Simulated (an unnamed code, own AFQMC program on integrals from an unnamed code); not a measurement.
# The carbon atom (triplet): quantum Monte Carlo beside coupled cluster, aug-cc-pVDZ, part 2 of 2

unnamed code, Gaussian basis, and an in-house AFQMC program on its integrals; all values are calculated; aug-cc-pVDZ, frozen cores. Earlier steps stand in the parts before.

## 11. Full CI (quintet)

Contents of in.yaml:

```yaml
crystal:
  periodic: [false, false, false]
  atoms:
    - {symbol: C, position_ang: [0.000000, 0.000000, 0.000000]}
basis:
  gaussian: {orbitals: aug-cc-pVDZ}
magnetization: {spin_polarized: false, initial_magnetization: 4}
correlation: {method: fci, electrons: outside_noble_gas}
```

Run with:

```bash
dft run in.yaml --threads 1 --pin off --events-out ev --progress --plain --max-ram 24576MiB --backend cuda --devices 0, --max-vram 18GiB
```

What it wrote:

```text
Functional definition: HF
  name "HF"
  cite "Fock, Z. Phys. 61, 126 (1930) doi:10.1007/BF01340294"
  parent pbe
  exchange = exact_x
  correlation = 0
177 factors; integrals over basis functions are off by at most 3.4e-8 eV
mean field evaluation 1: about -1020.5771 eV, gradient 1.4e1 eV
mean field evaluation 2: about -1020.5771 eV, gradient 1.4e1 eV
mean field evaluation 4: about -1022.8704 eV, gradient 1.2e0 eV
mean field evaluation 8: about -1022.9003 eV, gradient 4.7e-2 eV
mean field -1022.90038894 eV, -37.5908959466 hartree, gradient 5.7e-7 eV, S^2 6.000000; 0 other end points of the search recorded, 0 dependent functions left out
mean field evaluation 16: about -1022.8864 eV, gradient 1.3e0 eV
1 core orbitals not correlated: weight in the atoms' cores, before any rotation towards them, 1.000 or more for the frozen orbitals, at most 0.000 for the correlated occupied ones
reference -1022.90038894 eV, -37.5908959466 hartree; 4, 0 occupied and 18, 22 virtual orbitals, 177 factors
state -1023.63315107 eV, -37.6178244583 hartree
Total energy: -1023.63315107 eV, -37.6178244583 hartree
```

Wall time 4 s (1 × NVIDIA H100 80GB HBM3 with 1 thread of AMD EPYC 7R13 (Zen 3), shared host).

From the report: 969 determinants, symmetry Au.

## 12. CCSDT(Q) on UHF

Contents of in.yaml:

```yaml
crystal:
  periodic: [false, false, false]
  atoms:
    - {symbol: C, position_ang: [0.000000, 0.000000, 0.000000]}
basis:
  gaussian: {orbitals: aug-cc-pVDZ}
magnetization: {spin_polarized: true, initial_magnetization: 2}
correlation: {method: ccsdt_q, electrons: outside_noble_gas}
```

Same command.

What it wrote, shortened:

```text
Functional definition: HF
  name "HF"
  cite "Fock, Z. Phys. 61, 126 (1930) doi:10.1007/BF01340294"
  parent pbe
[...]
177 factors; integrals over basis functions are off by at most 3.4e-8 eV
[...]
mean field -1025.53628301 eV, -37.6877632670 hartree, gradient 6.3e-7 eV, S^2 2.009646; 4 other end points of the search recorded, 0 dependent functions left out
1 core orbitals not correlated: weight in the atoms' cores, before any rotation towards them, 1.000 or more for the frozen orbitals, at most 0.000 for the correlated occupied ones
reference -1025.53628301 eV, -37.6877632670 hartree; 3, 1 occupied and 19, 21 virtual orbitals, 177 factors
second order -1.46128833 eV of doubles, -0.00000000 eV of singles
cycle   1  -1.85195735 eV  change   -3.9e-1 eV  update   5.1e-2
[...]
cycle  11  -2.10885030 eV  change    2.1e-7 eV  update   4.9e-7
perturbative correction -0.00076599 eV, -0.0000281497 hartree
Total energy: -1027.64589930 eV, -37.7652902358 hartree
```

Wall time 5.5 s (1 × NVIDIA H100 80GB HBM3 with 1 thread of AMD EPYC 7R13 (Zen 3), shared host).

From the report: ⟨S²⟩ of the determinant 2.010 (pure triplet: 2.00); correlation -2.1096 eV; T1 0.010; largest double amplitude 0.08.

## 13. Phaseless AFQMC, CISD trial on UHF

It reads the integrals that the CCSD(T) run on this determinant wrote.

Run with:

```bash
afqmc ham --method phaseless --trial cisd --walkers 4000 --populations 20 --least-time 60 --time-step 0.005 --steps-per-block 50 --equilibration-blocks 28 --max-blocks 4000 --target-error 7e-05 --factor-cut 1e-05 --start spin_pure --seed 9634 --release-times 0.24,0.5,1,1.5 --release-step 0.02 --release-every 3 --taylor-order 6
```

What it wrote:

```text
orbitals 22  electrons 3 1  factors 120 of 122
reference energy -37.68776315 Eh
CCSD correlation -0.07584094 Eh in 11 cycles, weight of the determinant in the CISD state 0.9487
energy of the start -37.763573 Eh
 block  time / (1/Eh)  mean weight  energy / Eh
     1     0.250  0.9999  -37.763649
     2     0.500  1.0000  -37.763920
     3     0.750  0.9999  -37.764202
     4     1.000  0.9998  -37.764417
     5     1.250  1.0000  -37.764701
     6     1.500  1.0000  -37.764753
     7     1.750  0.9999  -37.764842
     8     2.000  1.0001  -37.764941
     9     2.250  0.9999  -37.764994
    10     2.500  1.0000  -37.764982
    17     4.250  1.0001  -37.765248
    25     6.250  1.0000  -37.765294
    33     8.250  0.9998  -37.765098
    41    10.250  0.9999  -37.765212
    49    12.250  1.0000  -37.765217
    57    14.250  0.9998  -37.765129
    65    16.250  1.0001  -37.765143
    73    18.250  0.9997  -37.765112
    81    20.250  1.0000  -37.765043
    89    22.250  1.0001  -37.765160
    97    24.250  0.9999  -37.763645
   105    26.250  1.0000  -37.765083
   113    28.250  1.0001  -37.765236
   121    30.250  1.0002  -37.765062
   129    32.250  1.0001  -37.765222
   137    34.250  1.0002  -37.764886
   145    36.250  0.9998  -37.765084
   153    38.250  1.0002  -37.765660
   161    40.250  0.9998  -37.765222
   169    42.250  1.0003  -37.765143
   177    44.250  0.9997  -37.765004
   185    46.250  1.0001  -37.765168
   193    48.250  1.0002  -37.764988
   201    50.250  1.0003  -37.765002
   209    52.250  1.0002  -37.765151
   217    54.250  0.9998  -37.764996
   225    56.250  1.0000  -37.764880
   233    58.250  1.0001  -37.765053
   241    60.250  0.9997  -37.765269
   249    62.250  1.0000  -37.765151
   257    64.250  0.9999  -37.765045
   265    66.250  1.0000  -37.764988
   273    68.250  1.0001  -37.765081
   281    70.250  1.0002  -37.765007
   289    72.250  1.0002  -37.765107
   297    74.250  0.9997  -37.764999
   305    76.250  0.9996  -37.764998
   313    78.250  0.9998  -37.765299
   321    80.250  1.0002  -37.765118
error from the spread of 20 populations
released: time / (1/Eh)  energy / Eh  error  mean overlap
  0.24  -37.765173  0.000020  0.9999
  0.50  -37.765197  0.000014  1.0000
  1.00  -37.765324  0.000103  0.9991
  1.50  -37.765206  0.000031  0.9982
energy -37.765107 +/- 0.000029 Eh
```

Energy -1027.6409 ± 0.0008 eV. Caveats: constraint bias not in the error.

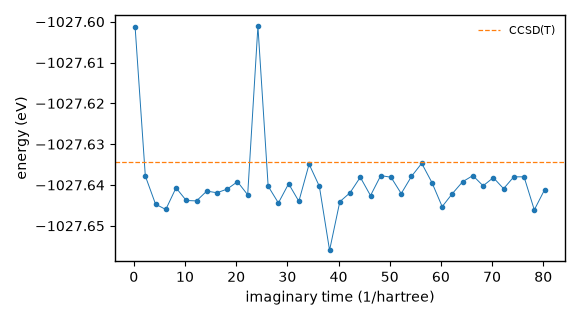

Block energies along the walk.

## 14. Phaseless AFQMC, single-determinant trial on UHF

It reads the integrals that the CCSD(T) run on this determinant wrote.

Run with:

```bash
afqmc ham --method phaseless --trial hf --walkers 4000 --populations 20 --least-time 40 --time-step 0.005 --steps-per-block 20 --equilibration-blocks 112 --max-blocks 4000 --target-error 0.00036 --factor-cut 1e-05 --start spin_pure --seed 8363 --taylor-order 6
```

What it wrote:

```text
orbitals 22  electrons 3 1  factors 120 of 122
reference energy -37.68776315 Eh
CCSD correlation -0.07584094 Eh in 11 cycles, weight of the determinant in the CISD state 0.9487
energy of the start -37.687881 Eh
 block  time / (1/Eh)  mean weight  energy / Eh
     1     0.100  1.0000  -37.700359
     2     0.200  1.0003  -37.710542
     3     0.300  1.0005  -37.719649
     4     0.400  1.0004  -37.726708
     5     0.500  1.0005  -37.732391
     6     0.600  1.0004  -37.736792
     7     0.700  1.0004  -37.740750
     8     0.800  1.0001  -37.743621
     9     0.900  1.0001  -37.745539
    10     1.000  1.0003  -37.748681
    15     1.500  1.0001  -37.756144
    22     2.200  1.0000  -37.759793
    29     2.900  1.0001  -37.765063
    36     3.600  0.9999  -37.763168
    43     4.300  1.0001  -37.764678
    50     5.000  1.0001  -37.765440
    57     5.700  0.9998  -37.762873
    64     6.400  1.0001  -37.763749
    71     7.100  1.0000  -37.764237
    78     7.800  1.0001  -37.763722
    85     8.500  1.0001  -37.762972
    92     9.200  0.9999  -37.763803
    99     9.900  0.9998  -37.762986
   106    10.600  1.0000  -37.763911
   113    11.300  0.9994  -37.760789
   120    12.000  1.0000  -37.762009
   127    12.700  1.0001  -37.762920
   134    13.400  1.0002  -37.762583
   141    14.100  0.9999  -37.761687
   148    14.800  0.9998  -37.762672
   155    15.500  0.9997  -37.760195
   162    16.200  1.0003  -37.760960
   169    16.900  0.9998  -37.761906
   176    17.600  1.0001  -37.762269
   183    18.300  1.0000  -37.762606
   190    19.000  1.0000  -37.760742
   197    19.700  1.0003  -37.758128
   204    20.400  1.0001  -37.759468
   211    21.100  0.9998  -37.760862
   218    21.800  1.0000  -37.759456
   225    22.500  1.0001  -37.759607
   232    23.200  1.0002  -37.759718
   239    23.900  1.0001  -37.760015
   246    24.600  1.0004  -37.760070
   253    25.300  0.9996  -37.758762
   260    26.000  0.9999  -37.759890
   267    26.700  1.0002  -37.760506
   274    27.400  1.0003  -37.763487
   281    28.100  0.9999  -37.763158
   288    28.800  1.0000  -37.758521
   295    29.500  0.9999  -37.762229
   302    30.200  0.9997  -37.761572
error from the spread of 20 populations
energy -37.760931 +/- 0.000359 Eh
```

Energy -1027.5273 ± 0.0098 eV. Caveats: constraint bias not in the error.

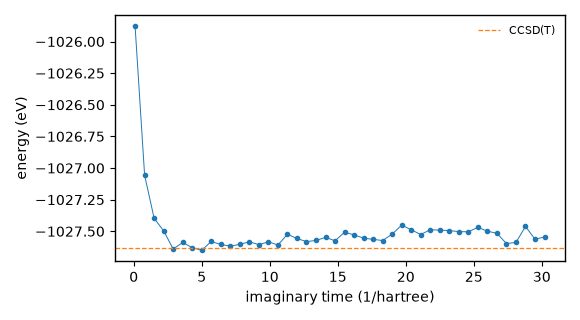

Block energies along the walk.

## 15. Free-projection AFQMC, CISD trial on UHF

It reads the integrals that the CCSD(T) run on this determinant wrote.

Run with:

```bash
afqmc ham --method free --trial cisd --walkers 4000 --time-step 0.03 --max-blocks 4000 --target-error 0.00014 --factor-cut 1e-05 --seed 8825 --times 0,0.3,0.6,1.2,1.8,2.4,3.6,4.8,6 --taylor-order 8
```

What it wrote:

```text
orbitals 22  electrons 3 1  factors 120 of 122
reference energy -37.68776315 Eh
CCSD correlation -0.07584094 Eh in 11 cycles, weight of the determinant in the CISD state 0.9487
repeat  energy at the last time / Eh  error
    10  -37.765322  0.000043
    20  -37.765321  0.000025
    30  -37.765331  0.000017
time / (1/Eh)  energy / Eh  error  mean overlap
  0.00  -37.763603  0.000001  1.0540
  0.30  -37.764564  0.000005  1.0539
  0.60  -37.764948  0.000006  1.0549
  1.20  -37.765205  0.000007  1.0547
  1.80  -37.765267  0.000007  1.0543
  2.40  -37.765286  0.000009  1.0545
  3.60  -37.765312  0.000012  1.0508
  4.80  -37.765307  0.000012  1.0503
  6.00  -37.765331  0.000017  1.0473
energy -37.765331 +/- 0.000017 Eh
```

Energy -1027.6470 ± 0.0005 eV. Caveats: remainder of the start not in the error.

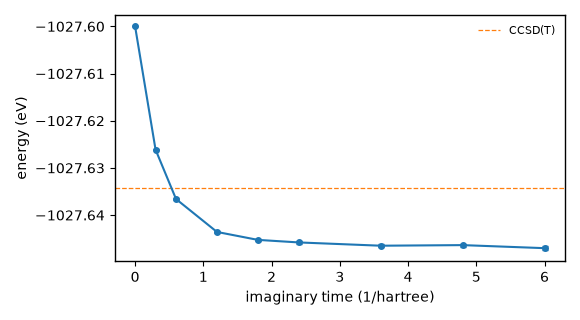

Energy against projection time, with error bars.

## 16. AFQMC on the ladder

The full CI on restricted orbitals is not used as the yardstick for these unrestricted rows.

On the UHF determinant, counted from CCSDT(Q) (a yardstick, not exact):

```
                                                              level  energy (eV)  from CCSDT(Q) (kcal/mol)  statistical error (kcal/mol)
                                                                 HF   -1025.5363                    +48.65                                       
                                                                MP2   -1026.9976                    +14.95                                       
                                                               CCSD   -1027.6000                     +1.06                                       
                                                            CCSD(T)   -1027.6343                     +0.27                                       
                                                           CCSDT(Q)   -1027.6459                      0.00                                       
              Phaseless AFQMC, CISD trial, step 0.005, 4000 walkers   -1027.6409                     +0.12                          0.02
Phaseless AFQMC, single-determinant trial, step 0.005, 4000 walkers   -1027.5273                     +2.74                          0.23
         Free-projection AFQMC, CISD trial, step 0.03, 4000 walkers   -1027.6470                     -0.03                          0.01
```

The functionals' totals stand on their own zeros and serve differences with other points: PBE -1028.349 eV; r2SCAN -1029.348 eV; PBE0 -1028.611 eV; B3LYP -1030.065 eV; wB97M-V -1029.712 eV; B2PLYP -1029.092 eV.

## 17. Outcome

What follows sums up all 2 parts.

| quantity | value |
| --- | --- |
| CCSD(T) on UHF from CCSDT(Q) | +0.27 kcal/mol |
| Phaseless AFQMC, CISD trial on UHF from CCSDT(Q) | +0.12 ± 0.02 kcal/mol |
| Phaseless AFQMC, single-determinant trial on UHF from CCSDT(Q) | +2.74 ± 0.23 kcal/mol |
| Free-projection AFQMC, CISD trial on UHF from CCSDT(Q) | -0.03 ± 0.01 kcal/mol |

On UHF the phaseless walk with the CISD trial lies +0.12 kcal/mol from CCSDT(Q), 6 times its error bar. A single-determinant trial moves the result by +2.62 kcal/mol. Free projection has no constraint; at the last time it gives -0.03 ± 0.01 kcal/mol, and from a start that isn't spin pure other spins can mix in. Error bars are statistical and leave out the constraint, the time step and what remains of the start.
